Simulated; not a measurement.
Single-point calculation of ZnO

- system: ZnO (P6₃mc, 4 atoms in the cell)
- method: DFT, PBEsol, plane waves, PAW, no spin polarisation

The structure derives from an entry of the Crystallography Open Database. Some settings of this run were made unusual or wrong on purpose. Figures and captions count atoms from 1; the log counts them from 0 in places.

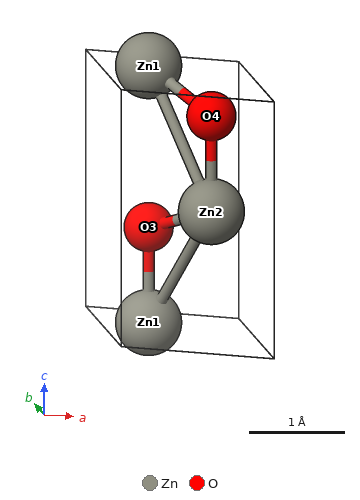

The structure as given in the input (ball-and-stick view of the cell of the calculation, seen slightly off an axis; atoms are numbered from 1 in the order of the input). An atom can appear more than once, as a periodic image.

Input:
```yaml
crystal:
  lattice:
    - [1.68414734, 0.0, 0.0]
    - [-0.84207367, 1.45851438, 0.0]
    - [0.0, 0.0, 2.79894276]
  atoms:
    - { symbol: Zn, position: [0.3333333333, 0.6666666667, 0.0053318651] }
    - { symbol: Zn, position: [0.6666666667, 0.3333333333, 0.5053318651] }
    - { symbol: O, position: [0.3333333333, 0.6666666667, 0.3767681349] }
    - { symbol: O, position: [0.6666666667, 0.3333333333, 0.8767681349] }
basis:
  ecutwfc: 420
kpoints:
  mp_grid: { grid: [9, 9, 5] }
hamiltonian:
  xc: pbesol
scf:
  occupations: { method: gaussian, width: 0.02 }
  max_iter: 100
output:
  forces: true
  eigenvalues: true
  stress: true
```

Launched with:
```bash
dft run input.yaml --threads 2 --pin off --max-ram 5120MiB --backend cpu --events-out ev --progress --plain --runs-dir out
```

What the program printed:
```
Engine: dft, x86_64-unknown-linux-gnu
Pseudopotentials: kind: paw
Pseudopotential: Zn, paw, valence charge 12, recommended cutoff 420 eV (normal), Zn.paw
Pseudopotential: O, paw, valence charge 6, recommended cutoff 420 eV (normal), O.paw
Functional definition: PBEsol
  exchange = pbesol_x
  correlation = pbesol_c
Crystal: 4 atoms, lattice volume = 6.875 Å³
Basis set: ecut = 420 eV, 135 PW (Γ), exchange–correlation on 24×24×40 points (8 copies of the dense FFT grid, shifted against one another)
Bands: 22, of which v1, the nominal top of the filled ones, is band 18 counted from 1 (17 counted from 0)
Symmetry: 12 space group operations
Space group: P63mc (ITA 186), of the structure as read, at distance tolerance 1.9e-5 Å
k-points: 36 of 405 (time reversal used)
Non-local potential: Zn, projectors of the file, l = 0: 2, l = 1: 2, l = 2: 3, l = 3: 1
Non-local potential: O, projectors of the file, l = 0: 2, l = 1: 2, l = 2: 1
PAW form: soft (Blöchl's): semilocal exchange-correlation on the pseudo side does not see the compensation charge
PAW frozen core: Zn, regenerated for the run's functional, and the local potential with it (the file was generated under x = pbe(κ = 0.804, μ = 0.2195149727645171), c = pbe(β = 0.06672455060314922))
PAW frozen core: O, regenerated for the run's functional, and the local potential with it (the file was generated under x = pbe(κ = 0.804, μ = 0.2195149727645171), c = pbe(β = 0.06672455060314922))
PAW one-centre angular grid: Zn, 590 points (default); XC on 64 Gauss nodes
PAW one-centre angular grid: O, 110 points (default); XC on 64 Gauss nodes
Initial density: superposition of atomic densities (neutral atoms: chi_scale 0, normalization atom), corrected by the library's trained network
Initial wavefunctions: pseudopotential atomic-orbital guess
Functional: x = pbesol(κ = 0.804, μ = 0.12345679012345678), c = pbesol(β = 0.046)
SCF iter   1: F=—  HF=-7330.153606 eV  |F-HF|=—  |Δ(HF+E_count)|=         —  Δρ=1.42e0  dr2=4.62e1  ethr=1.77e-3  ⟨swp⟩=20.6  Hψ=9630  notcnv=0
preconditioner: auto → none  [insulator: Δε(μ)=4.209 eV  Ē_g=42.674 eV  σ=0.020 eV  W_gap=1.00  n_scr=2 (ndim 8)  ℏωp=85.0 eV  f_vac=0.000  D(μ)=0.00/eV (n_scr^D=0)  ε∞_Penn≈5.0]
SCF iter   2: F=—  HF=-7316.334636 eV  |F-HF|=—  |Δ(HF+E_count)|=    1.38e1  Δρ=4.19e-1  dr2=2.73e0  ethr=1.77e-3  ⟨swp⟩=11.5  Hψ=6858  notcnv=0  defer=2
SCF iter   3: F=—  HF=-7320.983492 eV  |F-HF|=—  |Δ(HF+E_count)|=    4.65e0  Δρ=2.79e-1  dr2=1.66e0  ethr=1.77e-3  ⟨swp⟩=10.1  Hψ=4664  notcnv=0  defer=7
SCF iter   4: F=—  HF=-7321.234731 eV  |F-HF|=—  |Δ(HF+E_count)|=   2.51e-1  Δρ=4.15e-2  dr2=4.59e-2  ethr=1.77e-3  ⟨swp⟩=6.8  Hψ=3823  notcnv=0  defer=2
SCF iter   5: F=—  HF=-7321.187220 eV  |F-HF|=—  |Δ(HF+E_count)|=   4.75e-2  Δρ=8.35e-3  dr2=1.13e-3  ethr=1.27e-4  ⟨swp⟩=7.8  Hψ=3951  notcnv=0  defer=2
SCF iter   6: F=—  HF=-7321.187436 eV  |F-HF|=—  |Δ(HF+E_count)|=   2.16e-4  Δρ=5.08e-3  dr2=7.45e-4  ethr=3.15e-6  ⟨swp⟩=6.7  Hψ=3870  notcnv=0  defer=2
SCF iter   7: F=—  HF=-7321.187229 eV  |F-HF|=—  |Δ(HF+E_count)|=   2.08e-4  Δρ=6.74e-4  dr2=1.19e-5  ethr=2.07e-6  ⟨swp⟩=4.0  Hψ=2004  notcnv=0  defer=2
SCF iter   8: F=—  HF=-7321.187043 eV  |F-HF|=—  |Δ(HF+E_count)|=   1.85e-4  Δρ=1.16e-4  dr2=2.42e-7  ethr=3.31e-8  ⟨swp⟩=7.1  Hψ=3604  notcnv=0  defer=2
SCF iter   9: F=—  HF=-7321.187044 eV  |F-HF|=—  |Δ(HF+E_count)|=   6.42e-7  Δρ=9.77e-5  dr2=2.51e-7  ethr=2.78e-10  ⟨swp⟩=47.8  Hψ=20042  notcnv=0
SCF iter  10: F=-7321.187044 eV  HF=-7321.187044 eV  |F-HF|=1.67e-10  |Δ(HF+E_count)|=   7.60e-8  Δρ=2.55e-6  dr2=1.35e-10  ethr=2.78e-10  ⟨swp⟩=18.0  Hψ=10437  notcnv=0
SCF 1 converged in 10 iterations: F = -7321.187044 eV  dr2 = 1.35e-10
  greatest PAW one-centre occupation: 1.000 electrons in one spin orbital (limit 2), on the Zn atom at site 0 (counted from 0), in its partial waves of l = 2
```

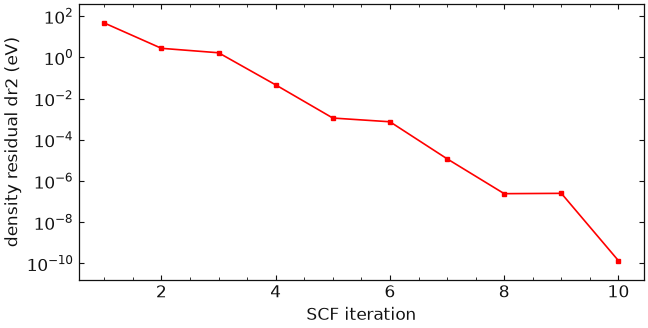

Convergence of the self-consistent field: density residual dr2 against the SCF iteration. The residual falls almost steadily, with no more than small rises.

```
SCF converged after 10 iterations
Free energy (F): -7321.187044 eV
Harris-Foulkes:  -7321.187044 eV  (|F-HF|=1.67e-10)
Internal energy: -7321.186534 eV  (E = F + TS)
E sigma→0 (E₀):  -7321.186789 eV
Entropy (-TS):   -0.000510 eV (-0.128 meV/atom)
Fermi energy:    87.881698 eV
--- Per-component energies (eV) ---
  E_band       = 2102.339392
  E_kinetic    = 890.421749
  E_local      = -609.273762  (includes V_loc(G=0)·N_el)
  E_nonlocal   = 1891.204230
  E_hartree    = 703.819233
  E_xc         = -462.596975
  E_vxc        = -337.824166  (∫ρ·V_xc dr)
  E_paw        = -4087.601545  (= ΣΔE_a)
  E_vpaw       = -1139.837498  (= ΣTr[D̂ρ^β])
  E_aug_tail   = 0.010499  (compensation charges beyond the density's cutoff)
  E_ewald      = -5648.835249
  E_core_change = 1.665286  (= ΣΔE_core)
  E_smearing   = -0.000510  (= −TS)
  E_closure    = -0.000000  (closes the sum)
  Σ components = -7321.187044   (vs F -7321.187044, Δ=0.00e0)
--- Forces (eV/Å), atoms counted from 1 ---
  atom   1  Zn     0.00000000     0.00000000    10.08784213
  atom   2  Zn    -0.00000000    -0.00000000    10.08784213
  atom   3  O      0.00000000     0.00000000   -10.08782726
  atom   4  O     -0.00000000    -0.00000000   -10.08782726
  max |Σ_I F_I| component: 2.97e-5 eV/Å
--- Stress (GPa, compression-positive) ---
    14027.912002       0.000000       0.000000
       -0.000000   14027.912002       0.000000
        0.000000       0.000000   14066.545389
  P = ⅓ Tr σ = 14040.7898 GPa (140407.898 kbar)
--- Band table (eV; the first three rows and the last of 36) ---
  k-point 0: bands = ["35.6006", "35.8751", "45.7090", "46.1427", "46.1427", "48.0705", "48.0705", "49.1960", "54.1985", "54.1985", "59.6771", "59.6771", "71.1886", "78.9856", "79.2329", "79.2329", "89.6096", "89.6096", "90.0857", "94.7565", "101.1878", "108.6812"]
  k-point 1: bands = ["36.3266", "36.3652", "44.8849", "46.1059", "46.1059", "47.6442", "47.6442", "47.7412", "55.0105", "55.0105", "59.6110", "59.6110", "72.9786", "79.2795", "79.5839", "79.5839", "88.0380", "88.0380", "91.0828", "94.1208", "100.9539", "103.8382"]
  k-point 2: bands = ["37.5744", "37.7673", "43.6102", "44.8681", "46.2437", "46.2437", "46.8235", "46.8235", "56.9103", "56.9103", "58.7739", "58.7739", "76.6811", "79.1630", "81.2707", "81.2707", "84.5502", "84.5502", "93.5394", "93.6456", "97.9144", "98.8110"]
  k-point 35: bands = ["39.4326", "39.4326", "41.3816", "43.6028", "43.9324", "43.9324", "54.0188", "54.2513", "55.3380", "55.3380", "64.8887", "64.8887", "68.9415", "71.9487", "72.6482", "72.6482", "77.5497", "77.5497", "92.8085", "97.3157", "102.0008", "102.0008"]
```

What the run reported:

- outcome: converged
- space group (tolerance 0.01 Å): P6₃mc (186)
- electrons treated: 36
- free energy: −7321.1870 eV
- Fermi energy: 87.882 eV
- gap on the k-point mesh: none (metallic)
- pressure: 14040.79 GPa
- largest force (length of the vector): 10.088 eV/Å
- hardware: 2 threads of AMD EPYC (Zen 5), 32 GiB of memory available, shared host
- wall time: 0.68 s (CPU time 1.2 s)
- peak memory: 0.32 GiB

A setting was made wrong on purpose: a lattice far too small (`crystal.lattice`). The atoms are squeezed together and the pressure is enormous. The run converged all the same; its numbers are those of the faulty input and shouldn't be used.
